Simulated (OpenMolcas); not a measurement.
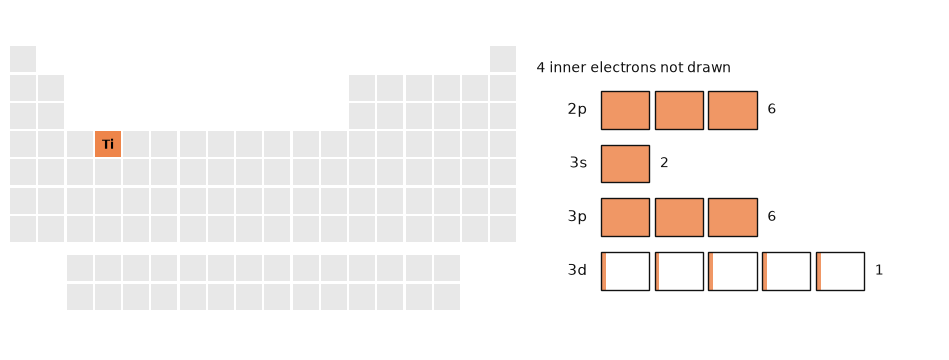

Figure 1. Left, the place of titanium in the periodic table; right, the outer shells of the leading configuration of the lowest level: a box for each of the 2l + 1 orbitals, shaded by the share of the shell that is filled, with the electron count at the right.

# Ti³⁺: multiconfigurational calculation

Ti³⁺, among 6 point charges of −1.5 e at 1.8 Å, trigonal prism (D3h), axial distortion 1.1, whose field is part of the energies. Computed at this level: state-averaged CASSCF, active space 1 electron in the shell 3d, basis ANO-RCC-VDZP, DKH2 scalar Hamiltonian, spin-orbit coupling by RASSI with atomic mean-field integrals (OpenMolcas).

Input file:
```
&GATEWAY
Coord
1

Ti 0.0 0.0 0.0
Basis=ANO-RCC-VDZP
Group=NoSym
NoMove
AngMom=0.0 0.0 0.0
AMFI
XField
6 Angstrom 0
1.456415 0.000000 1.057759 -1.500000
-0.728208 1.261293 1.057759 -1.500000
-0.728208 -1.261293 1.057759 -1.500000
1.456415 0.000000 -1.057759 -1.500000
-0.728208 1.261293 -1.057759 -1.500000
-0.728208 -1.261293 -1.057759 -1.500000
&SEWARD
&RASSCF
FileOrb=start.orb
Symmetry=1
Spin=2
nActEl=1 0 0
Inactive=9
Ras2=5
CIRoot=5 5 1
SDav=5
CIMx=300
Iter=120 100
PrWF=0.3
OrbListing=Nothing
MaxOrb=0
>>> COPY $Project.JobIph JOB001
&RASSI
NrOfJobIphs=1 5
1 2 3 4 5
IphNames
JOB001
EJob
SpinOrbit
DIPRint=1.0
SOCoupling=1000.0
Subsets=2
Property=9
'ANGMOM' 1 'ANGMOM' 2 'ANGMOM' 3 'MLTPL  1' 1 'MLTPL  1' 2 'MLTPL  1' 3
'AMFI' 1 'AMFI' 2 'AMFI' 3
SOProperty=3
'ANGMOM' 1 'ANGMOM' 2 'ANGMOM' 3
```

The file start.orb holds starting orbitals from an earlier step. A driver script formed the levels outside the program, from RASSI's spin-orbit matrix and the active-space energies, averaged over the components of each term or state.

Launched with:
```bash
OMP_NUM_THREADS=1 MOLCAS_MEM=1689 MOLCAS_PROJECT=a pymolcas a.inp > a.log  # once for each step of the input, in one work folder
```

Output (extracts):
```
--- SEWARD ---
Basis set label: TI.ANO-RCC...5S4P2D1F.

      Electronic valence basis set:
      ------------------
      Associated Effective Charge  22.000000 au
      Associated Actual Charge     22.000000 au
      Nuclear Model: Point charge

      Shell  nPrim  nBasis  Cartesian Spherical Contaminant
         s      21       5        X
         p      15       4        X
         d      10       2                 X
         f       6       1                 X
                  Relativistic Douglas-Kroll-Hess integrals:
                    - DKH order of Hamiltonian: 2
                    - DKH order of Properties : 0
                  Atomic mean-field integrals
--- RASSCF ---
Wave function specifications:
      -----------------------------

      Number of closed shell electrons          18
      Number of electrons in active shells       1
      Max number of holes in RAS1 space          0
      Max nr of electrons in RAS3 space          0
      Number of inactive orbitals                9
      Number of active orbitals                  5
      Number of secondary orbitals              20
      Spin quantum number                      0.5
      State symmetry                             1
Orbital specifications:
      -----------------------

      Symmetry species                           1
                                                 a
      Frozen orbitals                            0
      Inactive orbitals                          9
      Active orbitals                            5
      RAS1 orbitals                              0
      RAS2 orbitals                              5
      RAS3 orbitals                              0
      Secondary orbitals                        20
      Deleted orbitals                           0
      Number of basis functions                 34
      Number of CSFs                             5
      Number of root(s) required                 5
      Iter CI   SX   CI       RASSCF       Energy    max ROT     max BLB   max BLB  Level Ln srch  Step   QN
          iter iter root      energy       change     param      element    value   shift minimum  type update
 Nr of preliminary CI iterations:   1
        1   1    9    0  -858.95331977    0.00E+00  -1.65E-01*   9  22 1 -2.39E-01*  0.51   0.00    SX    NO
        2   1    8    0  -859.02279400   -6.95E-02*  4.12E-02    8  21 1  3.40E-02*  0.60   0.00    SX    NO
        3   1    8    0  -859.02564003   -2.85E-03*  1.73E-02    8  21 1  8.61E-03*  0.61   0.00    SX    NO
        4   1    8    0  -859.02603864   -3.99E-04*  7.47E-03    7  14 1  3.38E-03*  0.61   0.00    SX    NO
        5   1    7    0  -859.02610041   -6.18E-05*  4.98E-03    7  14 1  1.71E-03*  0.61   1.68    LS   YES
        6   1    7    0  -859.02611249   -1.21E-05* -7.52E-04    8  10 1 -5.93E-04*  0.61   1.02    QN   YES
        7   1    7    0  -859.02611339   -8.90E-07* -6.51E-04    8  10 1 -2.61E-04*  0.61   1.87    LS   YES
        8   1    6    0  -859.02611363   -2.45E-07*  1.66E-04    7  17 1  6.84E-05   0.61   1.00    QN   YES
        9   1    6    0  -859.02611366   -2.43E-08*  1.69E-04    7  17 1  3.57E-05   0.61   1.53    QN   YES
       10   1    5    0  -859.02611366   -5.07E-09   4.47E-05    8  10 1  6.65E-06   0.61   1.08    QN   YES
      Convergence after 10 iterations
       11   1    5    0  -859.02611366   -2.46E-10   4.47E-05    8  10 1  3.23E-06   0.61   1.08    QN   YES
      Natural orbitals and occupation numbers for root  1
      sym 1:  -0.000000  -0.000000   1.000000   0.000000   0.000000
      Natural orbitals and occupation numbers for root  2
      sym 1:   1.000000   0.000000   0.000000   0.000000   0.000000
      Natural orbitals and occupation numbers for root  3
      sym 1:   0.000000   0.000000   0.000000   0.000000   1.000000
::    RASSCF root number  1 Total energy:   -859.04014084
::    RASSCF root number  2 Total energy:   -859.03464547
::    RASSCF root number  3 Total energy:   -859.03464546
::    RASSCF root number  4 Total energy:   -859.01056829
::    RASSCF root number  5 Total energy:   -859.01056823
--- RASSI ---
SPIN-FREE ENERGIES:
  (Shifted by EMIN (a.u.) =       -859.0401408443)

 SF State       Relative EMIN(au)   Rel lowest level(eV)    D:o, cm**(-1)      L_eff

     1             0.0000000000        0.0000000000              0.0000         2.0
     2             0.0054953785        0.1495368665           1206.0962         1.9
     3             0.0054953805        0.1495369222           1206.0966         1.9
     4             0.0295725501        0.8047100829           6490.4245         2.0
     5             0.0295726107        0.8047117317           6490.4378         2.0
     Dipole printing threshold changed to   1.00000000E+00

++ Dipole transition strengths (spin-free states):
   -----------------------------------------------
     for osc. strength at least  1.00000000E+00

  ( Max oscillator strength is only    3.2242544371178811E-005 )
--
Eigenvalues of complex Hamiltonian:
   -----------------------------------
  (Shifted by EMIN (a.u.) =       -859.0401408443)

 SO State       Relative EMIN(au)   Rel lowest level(eV)    D:o, cm**(-1)     J-value

     1            -0.0000227722        0.0000000000              0.0000         2.1
     2            -0.0000227722        0.0000000000              0.0000         2.1
     3             0.0048766191        0.1333192269           1075.2921         1.1
     4             0.0048766191        0.1333192269           1075.2921         1.1
     5             0.0060966788        0.1665187449           1343.0643         1.1
     6             0.0060966788        0.1665187449           1343.0643         1.1
     7             0.0292464928        0.7964572733           6423.8611         1.9
     8             0.0292464928        0.7964572733           6423.8611         1.9
     9             0.0299389013        0.8152986681           6575.8272         1.9
    10             0.0299389013        0.8152986681           6575.8272         1.9
Weights of the five most important spin-orbit-free states for each spin-orbit state.

 SO State  Total energy (au)           Spin-free states, spin, and weights
 -------------------------------------------------------------------------------------------------------
    1        -0.000023       1 0.5  0.9992    4 0.5  0.0004    5 0.5  0.0004    2 0.5  0.0000    3 0.5  0.0000
    2        -0.000023       1 0.5  0.9992    4 0.5  0.0004    5 0.5  0.0004    2 0.5  0.0000    3 0.5  0.0000
    3         0.004877       2 0.5  0.4997    3 0.5  0.4997    5 0.5  0.0003    4 0.5  0.0003    1 0.5  0.0000
    4         0.004877       2 0.5  0.4997    3 0.5  0.4997    5 0.5  0.0003    4 0.5  0.0003    1 0.5  0.0000
    5         0.006097       3 0.5  0.5000    2 0.5  0.5000    1 0.5  0.0000    5 0.5  0.0000    4 0.5  0.0000
    6         0.006097       3 0.5  0.5000    2 0.5  0.5000    1 0.5  0.0000    5 0.5  0.0000    4 0.5  0.0000
    7         0.029246       4 0.5  0.4997    5 0.5  0.4996    1 0.5  0.0008    2 0.5  0.0000    3 0.5  0.0000
    8         0.029246       4 0.5  0.4997    5 0.5  0.4996    1 0.5  0.0008    2 0.5  0.0000    3 0.5  0.0000
    9         0.029939       5 0.5  0.4997    4 0.5  0.4996    3 0.5  0.0003    2 0.5  0.0003    1 0.5  0.0000
   10         0.029939       5 0.5  0.4997    4 0.5  0.4996    3 0.5  0.0003    2 0.5  0.0003    1 0.5  0.0000
 -------------------------------------------------------------------------------------------------------
```

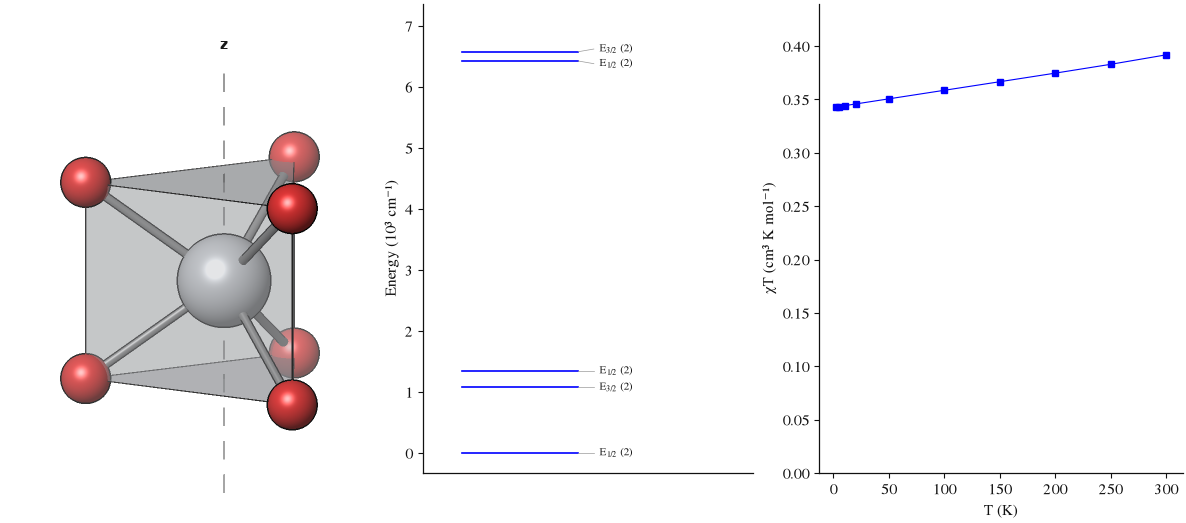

Figure 2. Ti³⁺ (3d) among 6 point charges of −1.5 e at 1.8 Å, arranged as: trigonal prism (D3h), axial distortion 1.1, with its levels and susceptibility. Labels give the representation in O, Td, D4 or D3 as the site allows (double group for half-integer spin) where it could be assigned and, in brackets, the degeneracy; spin-free states, where drawn, share the zero of the spin-orbit levels. Powder susceptibility by Van Vleck's formula. The ground level is E₁/₂, a Kramers doublet, 100 % from states of spin multiplicity 2. Its principal g values are 1.86, 1.86 and 2.00. The next level lies at 1,080 cm⁻¹ (E₃/₂). χT is 0.343 cm³ K mol⁻¹ at 2 K and 0.392 at 300 K, an effective moment of 1.77 μB.

Key numbers:

```tsv
quantity	value
outcome	converged
energy of the lowest spin-free term	−859.04014 hartree
energy of the lowest spin-orbit level	−859.04016 hartree
largest spread among components of a term	0.0 cm⁻¹
hardware	1 CPU thread, shared host
wall time	1.5 s
```

Remarks:

Caveats: point charges lack covalency, field too small at true ligand charges.
